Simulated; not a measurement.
# Energy cuts through the bands of monolayer SrBr₂

A single sheet of SrBr₂, cut from the crystal (space group Pnma), with relaxed atoms (a = 4.447 Å and b = 7.764 Å in the plane). On the left, the states along lines of the zone; on the right, cuts at fixed wave vector, each scaled to its own maximum. Taken from an r²SCAN calculation by the program (a plane-wave cutoff of 500 eV and 6 × 4 × 1 k-points). Zero is the highest filled state on the path.

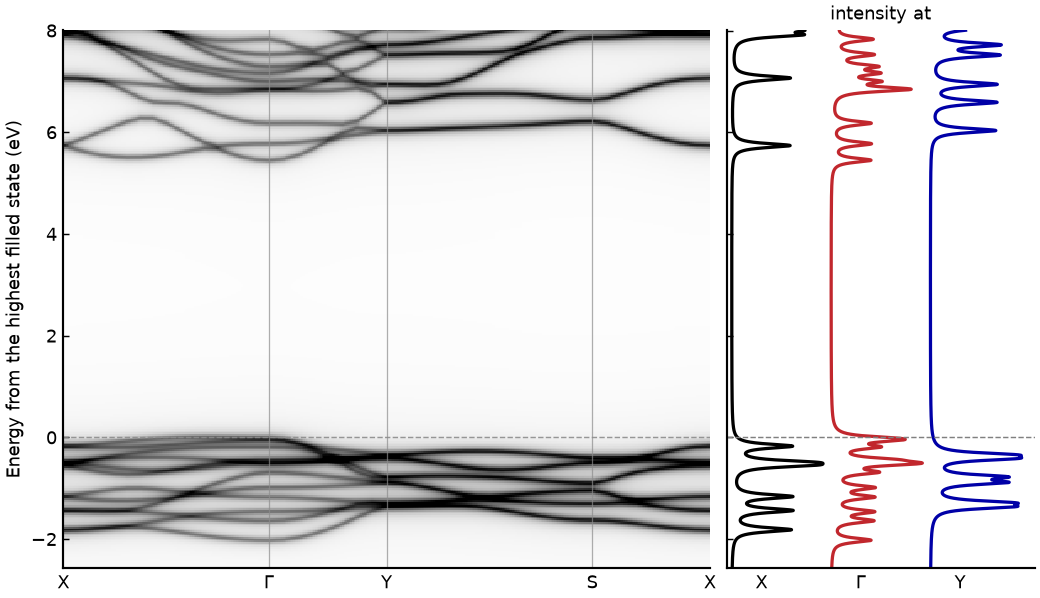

The highest filled state on the path lies between Γ and X, about 31 % of the way from Γ, the lowest empty one at Γ: an indirect gap of 5.45 eV, with 5.47 eV for the smallest vertical step, at Γ. The two differ so little that spin–orbit coupling, another lattice constant or another functional could make the gap direct. The curve at Γ has its uppermost filled peaks at −0.04 and −0.19 eV.

For this picture levels are drawn 100 meV wide (full width at half height), and joined by number between the computed points, so a crossing can look like a narrow gap; dark means much weight. The map holds no matrix elements and no lifetime beyond the drawn width, so a measured spectrum would differ in brightness. Photoemission itself sees only the part below zero. Whether SrBr₂ takes this crystal structure at room conditions isn't tested here. Gaps from this functional are too small as a rule. Spin–orbit coupling is left out; a second run with it takes the gap on the mesh from 5.45 to 5.39 eV.

The run (SCF, states at listed k-points, fields at the nuclei and DOS, r2SCAN, SrBr2, 6 atoms, k-mesh 6×4×1, cutoff 500 eV) took 2.8 min on 2 threads of Arm Neoverse N1, shared host.
